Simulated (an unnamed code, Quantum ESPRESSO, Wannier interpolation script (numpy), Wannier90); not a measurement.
# NbRu: spin Hall conductivity from Wannier functions, part 2 of 2

Wanted: a Wannier model of NbRu with spin–orbit coupling and its spin Hall conductivity.

Quantum ESPRESSO and Wannier90; PBE, plane waves, spinors with spin–orbit coupling; Wannier interpolation.

So far. Step 2 (Self-consistent run): The run, held to time reversal, converged; its Fermi energy lies at 20.18 eV on this program's zero.

**7. Check of the interpolation**

Level of this step: PBE plane-wave DFT on spinors with spin-orbit coupling, PseudoDojo norm-conserving fully relativistic potentials; Wannier interpolation (Wannier90).

Before any sum the model is held against the path.

w.win

```
(the same file with)
geninterp = true
```

Command:

```
$ OMP_NUM_THREADS=1 postw90.x w > geninterp.out
```

Log:

```text
[excerpt: banners, tables of k-points and intermediate centres left out]
                                    SYSTEM
                                    ------
                              Lattice Vectors (Ang)
                    a_1     2.328933  -1.637125   0.000000
                    a_2     2.328933   1.637125   0.000000
                    a_3    -0.014487   0.000000   4.237087
                   Unit Cell Volume:      32.30995  (Ang^3)
                        Reciprocal-Space Vectors (Ang^-1)
                    b_1     1.348941  -1.918969   0.004612
                    b_2     1.348941   1.918969   0.004612
                    b_3    -0.000000   0.000000   1.482902
 *----------------------------------------------------------------------------*
 |   Site       Fractional Coordinate          Cartesian Coordinate (Ang)     |
 +----------------------------------------------------------------------------+
 | nb   1   0.00000   0.00000   0.00000   |    0.00000   0.00000   0.00000    |
 | ru   1   0.50000   0.50000   0.50000   |    2.32169   0.00000   2.11854    |
 *----------------------------------------------------------------------------*
 *-------------------------------- POSTW90 -----------------------------------*
 |  Number of Wannier Functions               :                36             |
 |  Number of electrons per state             :                 1             |
 |  Scissor shift applied to conduction bands :             0.000             |
 |  Number of valence bands                   :       not defined             |
 |  Fermi energy (eV)                         :             0.000             |
 |  Output verbosity (1=low, 5=high)          :                 1             |
 |  Timing Level (1=low, 5=high)              :                 1             |
[... cut ...]
 *------------------------Generic Band Interpolation--------------------------*
 |  Compute Properties at given k-points      :                 T             |
 |  Calculate band gradients                  :                 F             |
 |  Write data into a single file             :                 T             |
 *----------------------------------------------------------------------------*
 *---------------------------------- K-MESH ----------------------------------*
 +----------------------------------------------------------------------------+
 |                    Distance to Nearest-Neighbour Shells                    |
 |                    ------------------------------------                    |
 |          Shell             Distance (Ang^-1)          Multiplicity         |
 |          -----             -----------------          ------------         |
 +----------------------------------------------------------------------------+
 | The b-vectors are chosen automatically                                     |
 | The following shells are used:                       1,  2,  3,  4         |
 +----------------------------------------------------------------------------+
 |                        Shell   # Nearest-Neighbours                        |
 |                        -----   --------------------                        |
 |                          1               4                                 |
 |                          2               2                                 |
 |                          3               2                                 |
 |                          4               4                                 |
 +----------------------------------------------------------------------------+
 | Completeness relation is fully satisfied [Eq. (B1), PRB 56, 12847 (1997)]  |
 +----------------------------------------------------------------------------+
 |                  b_k Vectors (Ang^-1) and Weights (Ang^2)                  |
 |                  ----------------------------------------                  |
 |            No.         b_k(x)      b_k(y)      b_k(z)        w_b           |
 |            ---        --------------------------------     --------        |
 +----------------------------------------------------------------------------+
 |                           b_k Directions (Ang^-1)                          |
 |                           -----------------------                          |
 |            No.           x           y           z                         |
 |            ---        --------------------------------                     |
 +----------------------------------------------------------------------------+
 Reading restart information from file w.chk :
 written on   at 22:37:54 ... done
 *---------------------------------------------------------------------------*
 |                      Generic Band Interpolation routines                  |
 *---------------------------------------------------------------------------*
 |                                All done.                                  |
 *---------------------------------------------------------------------------*
 *===========================================================================*
 *===========================================================================*
 All done: postw90 exiting
```

Wannier model against the run's bands. Electronic bands along the path, in eV, zero at the Fermi level; # counts the bands kept:

```csv
point,#9,#10,#11,#12,#13,#14,#15,#16
Γ,-1.63,-1.63,-0.60,-0.60,-0.23,-0.23,0.71,0.71
C,-1.40,-1.40,1.29,1.29,1.39,1.39,1.91,1.91
C2,-1.40,-1.40,1.29,1.29,1.39,1.39,1.91,1.91
Y2,1.03,1.03,1.23,1.23,1.55,1.55,2.52,2.52
Γ,-1.63,-1.63,-0.60,-0.60,-0.23,-0.23,0.71,0.71
M2,-1.99,-1.99,-1.03,-1.03,-0.12,-0.12,1.25,1.25
```

The same for DFT:

```
point     #9    #10    #11    #12    #13    #14   #15   #16
    Γ  -1.63  -1.63  -0.60  -0.60  -0.23  -0.23  0.71  0.71
    C  -1.37  -1.37   1.29   1.29   1.40   1.40  1.92  1.92
   C2  -1.37  -1.37   1.29   1.29   1.40   1.40  1.92  1.92
   Y2   1.00   1.00   1.19   1.19   1.55   1.55  2.52  2.52
    Γ  -1.63  -1.63  -0.60  -0.60  -0.23  -0.23  0.71  0.71
   M2  -1.98  -1.98  -1.07  -1.07  -0.06  -0.06  1.24  1.24
```

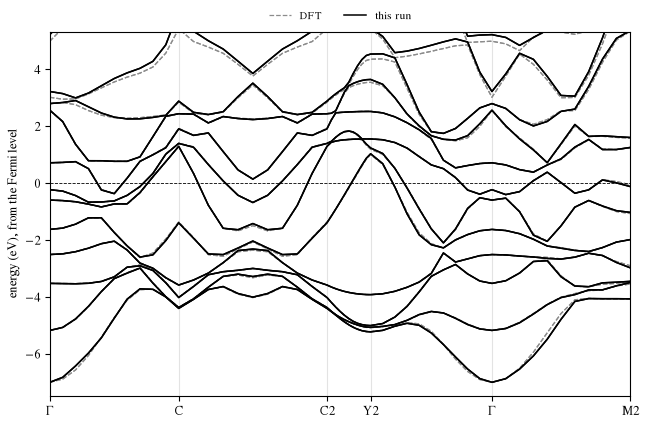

Electronic bands along the path; dashed: DFT.

This step gave:

```yaml
miss_along_the_path_near_the_fermi_energy_r_m_s: 0.0174 eV
miss_along_the_path_near_the_fermi_energy_largest: 0.0741 eV
```

**8. Interpolation on dense meshes**

Now the model is summed over the zone. Several meshes show the convergence; the finer ones use the symmetry of the state to skip equivalent points.

A script takes Wannier90's subspace and gauge as they are, with no iterations of its own, and reads the exact spin matrices. Pairs of states closer than 0.02 eV are damped in the spin and orbital sums (the key broadening serves the optics alone). Meshes are rounded to multiples of the Wannier mesh, and the results are averaged over the point group, which imposes its zeros and equalities. 

berry.in

```
seed = w
model = wannier90
reduce_mesh = true
fermi_energy = 20.17937
temperature = 300
threads = 2
electrons = 13
meshes = 15 15 9  30 30 18  50 50 30
outer_window = 12.98 61.29
frozen_window = 12.98 23.18
broadening = 0.1
```

Command:

```
$ python berry.py berry.in
```

Log:

```text
Wannier interpolation of Berry-phase quantities

 bands 74, functions 36, k-points 75 (5 5 3), neighbours 12
 states in the outer window: 68 to 72; frozen: 18 to 24
 subspace: Omega_I = 31.4838 A^2 [...]; least singular value of the projections 5.00e-02; [...]; share on the trial orbitals 0.9731
 total spread 53.3858 A^2
   n      centre (A)                     spread (A^2)
   1    0.0000    0.0000    0.0000     2.2941
   2    0.0000    0.0000    0.0000     2.2941
   3    0.0000    0.0000    0.0000     2.2517
   4    0.0000    0.0000    0.0000     2.2517
   5    0.0000    0.0000    0.0000     2.2936
   6    0.0000    0.0000    0.0000     2.2936
[...]
sums are averaged over 8 operations of the point group (4 with time reversal)
 Fermi level of the model for 13 electrons at 300 K: 20.1814 eV (+2 meV from the typed one)
 model ready after 6 s

 anomalous Hall conductivity at the Fermi level (S/cm)
   mesh            T = 0: yz          zx          xy    |  T: yz          zx          xy       seconds   points summed
   15   15    9          0.0         0.0         0.0  |         0.0         0.0         0.0       2.7      2025
   30   30   18          0.0         0.0         0.0  |         0.0         0.0         0.0       6.3      5100
   50   50   30          0.0         0.0         0.0  |         0.0         0.0         0.0      26.6     21150
 mesh 15 15 9: spin Hall z:xy x:yz y:zx     246.8     625.5     -81.2; orbital    3074.0    4566.9    2409.8; Nernst   0.000   0.000   0.000
 mesh 30 30 18: spin Hall z:xy x:yz y:zx     110.1     308.2     -48.6; orbital    3738.9    4727.0    2814.2; Nernst   0.000   0.000   0.000
 mesh 50 50 30: spin Hall z:xy x:yz y:zx     132.3     400.6      -5.7; orbital    3693.4    4635.9    2565.1; Nernst   0.000   0.000   0.000
 largest part removed by the averaging on the shifted mesh 15 15 9 (noise of model and mesh): ahc 0, shc 127, ohc 887

 at the Fermi level, T = 300 K: states below 13.002, density of states 2.613 /eV a cell
[...]
plasma energies xx yy zz (eV):    6.701    6.732    7.045
[...]
spin Hall conductivity ((hbar/e) S/cm); rows current, columns field
   x         0.0       -9.0        0.0
             9.4        0.0      400.6
             0.0     -438.9        0.0
   y         0.9        0.0       13.3
             0.0        1.1        0.0
            -5.7        0.0        0.3
   z         0.0      132.3        0.0
          -147.0        0.0       18.5
             0.0      -15.2        0.0
 orbital (atom-centred) Hall conductivity ((hbar/e) S/cm); rows current, columns field
   x         0.0       40.2        0.0
             9.7        0.0     4635.9
             0.0    -5019.6        0.0
   y        12.9        0.0    -2313.2
             0.0      -15.1        0.0
          2565.1        0.0      -29.5
   z         0.0     3693.4        0.0
         -3155.7        0.0        3.3
             0.0      -66.4        0.0
[...]
done after 41 s
```

Elapsed: 42 s, on 2 threads; peak memory 0.42 GiB; 80 s of CPU time.

The model follows the run's bands within 1.5 eV of the Fermi energy to 17 meV r.m.s. and 74 meV at worst, inside the 50 and 400 meV that were set as limits.

On the meshes from coarse to fine the spin Hall component z:xy at 300 K reads 247, 110 and 132 (hbar/e) S/cm. The last step changes it by about 17 %, so the sum is not converged.

T = 300 K, mesh [50, 50, 30]. Table of spin Hall conductivity by shift of the Fermi energy, zero at the neutral filling; values in (hbar/e) S/cm:

| shift of the Fermi energy (eV) | z:xy | x:yz | y:zx |
| --- | --- | --- | --- |
| -1.4 | -223 | -460 | -146 |
| -1.2 | -367 | -268 | -522 |
| -1.0 | -311 | -252 | -377 |
| -0.8 | -307 | -112 | -281 |
| -0.6 | -170 | -139 | -323 |
| -0.4 | 114 | -35.5 | -144 |
| -0.2 | 332 | 63.7 | -40.4 |
| 0.0 | 132 | 401 | -5.70 |
| 0.2 | 3.2 | 256 | 51.6 |
| 0.4 | -357 | 130 | 121 |
| 0.6 | -229 | 86.2 | 20.2 |
| 0.8 | -89.9 | 226 | -42.3 |
| 1.0 | -3.3 | 89 | 94.7 |
| 1.2 | 54.4 | 68.6 | 248 |
| 1.4 | 125 | 37.3 | -5.10 |

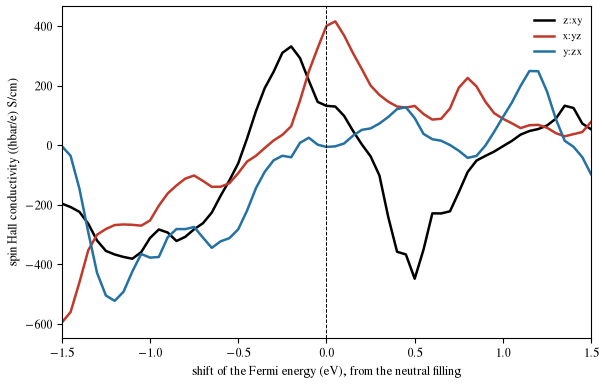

Spin Hall conductivity against shift of the Fermi energy.

Lorentzian half width 0.1 eV; sound only where both levels lie in the frozen window. Interband conductivity against photon energy:

| photon energy (eV) | Re xx (S/cm) | Re yy (S/cm) | Re zz (S/cm) |
| --- | --- | --- | --- |
| 0.0000 | 1936 | 2816 | 2464 |
| 0.2500 | 3427 | 4919 | 4267 |
| 0.5000 | 5007 | 5907 | 6534 |
| 0.7500 | 5855 | 5490 | 7178 |
| 1.0000 | 6827 | 6092 | 7969 |
| 1.2500 | 8418 | 7469 | 7188 |
| 1.5000 | 6899 | 9169 | 6584 |
| 1.7500 | 5806 | 10952 | 6514 |
| 2.0000 | 6034 | 11698 | 6523 |
| 2.2500 | 6548 | 10953 | 7269 |
| 2.5000 | 7150 | 9505 | 7969 |
| 2.7500 | 7640 | 8654 | 9120 |
| 3.0000 | 8499 | 7963 | 10030 |
| 3.2500 | 9404 | 7400 | 11002 |
| 3.5000 | 9888 | 7498 | 12062 |
| 3.7500 | 9605 | 8318 | 11802 |
| 4.0000 | 9665 | 9412 | 10795 |
| 4.2500 | 9907 | 10284 | 9921 |
| 4.5000 | 9554 | 10186 | 9058 |
| 4.7500 | 8782 | 8985 | 8368 |
| 5.0000 | 7826 | 7771 | 8333 |
| 5.2500 | 7063 | 7064 | 8399 |
| 5.5000 | 6272 | 6140 | 8331 |
| 5.7500 | 5310 | 5788 | 7575 |
| 6.0000 | 4600 | 5080 | 6560 |

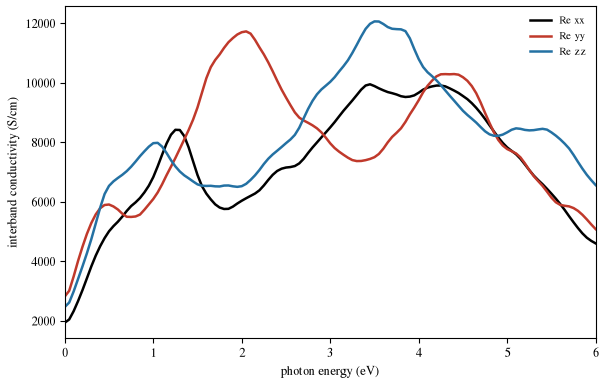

Interband conductivity, plotted against photon energy.

**9. Spin Hall conductivity by postw90**

postw90 gives one component by its own formula, as a check of size and sign.

w.win

```
(the same file with)
berry = true
berry_task = shc
shc_method = qiao
berry_kmesh = 15 15 9
shc_alpha = 1
shc_beta = 2
shc_gamma = 3
kubo_adpt_smr = false
kubo_smr_fixed_en_width = 0.02
fermi_energy_min = 19.1794
fermi_energy_max = 21.1794
fermi_energy_step = 0.1
```

Command:

```
$ OMP_NUM_THREADS=1 mpirun -n 2 postw90.x w > shc.out
```

Log:

```text
[excerpt: banners, tables of k-points and intermediate centres left out]
                                    SYSTEM
                                    ------
                              Lattice Vectors (Ang)
                    a_1     2.328933  -1.637125   0.000000
                    a_2     2.328933   1.637125   0.000000
                    a_3    -0.014487   0.000000   4.237087
                   Unit Cell Volume:      32.30995  (Ang^3)
                        Reciprocal-Space Vectors (Ang^-1)
                    b_1     1.348941  -1.918969   0.004612
                    b_2     1.348941   1.918969   0.004612
                    b_3    -0.000000   0.000000   1.482902
 *----------------------------------------------------------------------------*
 |   Site       Fractional Coordinate          Cartesian Coordinate (Ang)     |
 +----------------------------------------------------------------------------+
 | nb   1   0.00000   0.00000   0.00000   |    0.00000   0.00000   0.00000    |
 | ru   1   0.50000   0.50000   0.50000   |    2.32169   0.00000   2.11854    |
 *----------------------------------------------------------------------------*
 *-------------------------------- POSTW90 -----------------------------------*
 |  Number of Wannier Functions               :                36             |
 |  Number of electrons per state             :                 1             |
 |  Scissor shift applied to conduction bands :             0.000             |
 |  Number of valence bands                   :       not defined             |
 |  Fermi energy     :      21 steps from   19.179 to   21.179 eV             |
 |  Output verbosity (1=low, 5=high)          :                 1             |
 |  Timing Level (1=low, 5=high)              :                 1             |
[... cut ...]
 +----------------------------------------------------------------------------+
 | Completeness relation is fully satisfied [Eq. (B1), PRB 56, 12847 (1997)]  |
 +----------------------------------------------------------------------------+
 |                  b_k Vectors (Ang^-1) and Weights (Ang^2)                  |
 |                  ----------------------------------------                  |
 |            No.         b_k(x)      b_k(y)      b_k(z)        w_b           |
 |            ---        --------------------------------     --------        |
 +----------------------------------------------------------------------------+
 |                           b_k Directions (Ang^-1)                          |
 |                           -----------------------                          |
 |            No.           x           y           z                         |
 |            ---        --------------------------------                     |
 +----------------------------------------------------------------------------+
 Reading restart information from file w.chk :
 written on   at 22:37:54 ... done
 Reading overlaps from w.mmn in get_AA_R
 Reading spin matrices from w.spn in get_SS_R : Created
 Reading spin matrices from w.spn in get_SHC_R : Created
 Reading overlaps from w.mmn in get_SHC_R
 Properties calculated in module  b e r r y
   * Spin Hall Conductivity
     Qiao's SHC (Phys.Rev.B 98.214402)
     Fermi energy scan
 Calculation started
 Interpolation grid: 15 15 9
 Using fixed smearing
       fixed smearing width    0.020 eV
 Output data files related to Spin Hall conductivity:
   * w-shc-fermiscan.dat
 All done: postw90 exiting
```

T = 0 K, mesh [15, 15, 9]. The spin Hall conductivity, z:xy by shift of the Fermi energy, zero at the Fermi energy typed for the model:

```csv
shift of the Fermi energy (eV),"spin Hall conductivity, z:xy ((hbar/e) S/cm)"
-1.000,-376
-0.900,-324
-0.800,-268
-0.700,-321
-0.600,-189
-0.500,-239
-0.400,-103
-0.300,42
-0.200,412
-0.100,168
0.000,163
0.100,74.6
0.200,497
0.300,-99.8
0.400,-6165
0.500,-796
0.600,-1099
0.700,-1797
0.800,-70.2
0.900,4.1
1.000,210
```

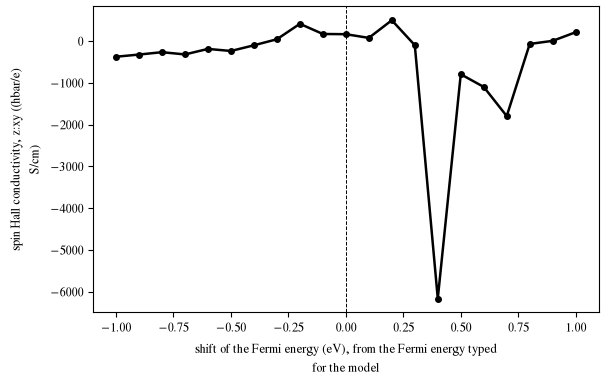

Spin Hall conductivity, z:xy against shift of the Fermi energy.

The scan is centred on the Fermi energy typed for the model. At zero temperature and on this coarse mesh it is a rough check: at zero shift it gives 163, and the dense sum at 300 K gave 132 for this component.

**10. Outcome**

```json
{
  "spin Hall conductivity z:xy (spin:current,field) at 300 K": "132 (hbar/e) S/cm",
  "orbital Hall conductivity z:xy at 300 K, atom-centred L of all projected shells": "3693 (hbar/e) S/cm",
  "Wannier functions": "36, miss along the path 17 meV r.m.s. near the Fermi energy"
}
```

In words: The spin Hall conductivity z:xy is 132 (hbar/e) S/cm (in doubt, see below). Within ±1.0 eV this spin Hall component is largest in size, about -448, with the Fermi energy shifted by 0.50 eV, and it changes sign in that range; away from zero shift the mesh wasn't checked. The largest component of the tensor is another one, x:zy with -439 on the last mesh and -353 on the one before. In doubt: the spin Hall value (not converged in the mesh; on the coarsest mesh the averaging over the point group removed a part that isn't small against it). Only the intrinsic part is computed; wherever there are carriers, scattering adds side-jump and skew parts of either sign. The cell comes from a database of computed structures and need not be a phase that has been made.

[Logs and program files are shortened in this print: banners, set-up blocks, solver, clock and traceback lines can be left out without a mark of their own.]

[Logs are printed without paths, hosts, clocks, repeated set-up lines and the standing remarks that a program may print on its own settings, such as how far it seeks lower states.]

[Hosts, paths, dates, database ids (printed as entryN), source tags and the programs' standing remarks are cut or masked in the printed files.]

[Where a cell is said to come from a database of computed structures, the database is the Materials Project.]

[Lattice constants of own cells that a recipe calls measured were typed without a cited source.]

[This study's Quantum ESPRESSO runs used version 7.5.]
